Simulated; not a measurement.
# Phonons of LuBi with PBEsol+D3(BJ) and PBEsol

LuBi, cubic, space group Fm3̄m (No. 225). Each set was computed at the lattice constants that its functional gives at zero pressure. Both runs share their settings: phonons from force constants that density-functional perturbation theory gave on 4 × 4 × 4 wavevectors.

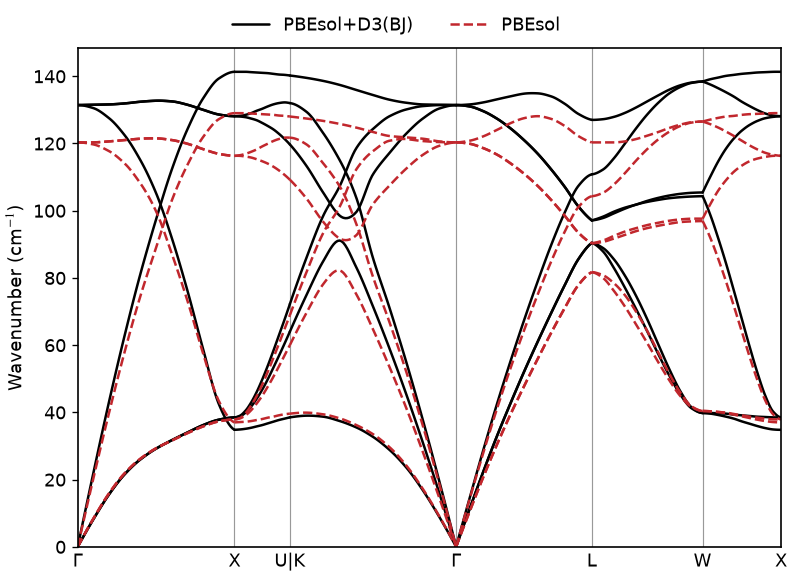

| functional | lattice constants | highest frequency on the path |
| --- | --- | --- |
| PBEsol+D3(BJ) | a = 6.041 Å | 141 cm⁻¹ |
| PBEsol | a = 6.132 Å | 129 cm⁻¹ |

The larger the cell, the lower the top of the spectrum: from PBEsol+D3(BJ) to PBEsol the volume grows by 4.6 % and the highest frequency falls by 8.7 %. At X the lowest branch lies at 34.8 cm⁻¹ (PBEsol+D3(BJ)) and 37.0 cm⁻¹ (PBEsol).

Whether LuBi takes this structure at room conditions isn't tested here.

What the underlying runs cost (DFPT phonons, LuBi, 2 atoms, k-mesh 16×16×16, cutoff 420 eV, q-mesh 4×4×4), on shared hosts:

| level | hardware | wall time |
| --- | --- | --- |
| PBEsol+D3(BJ) | 4 threads of Intel Xeon at 2.50GHz (Skylake/Cascade Lake) | 1.5 h |
| PBEsol | 8 threads of Arm Neoverse V2 | 11 min |
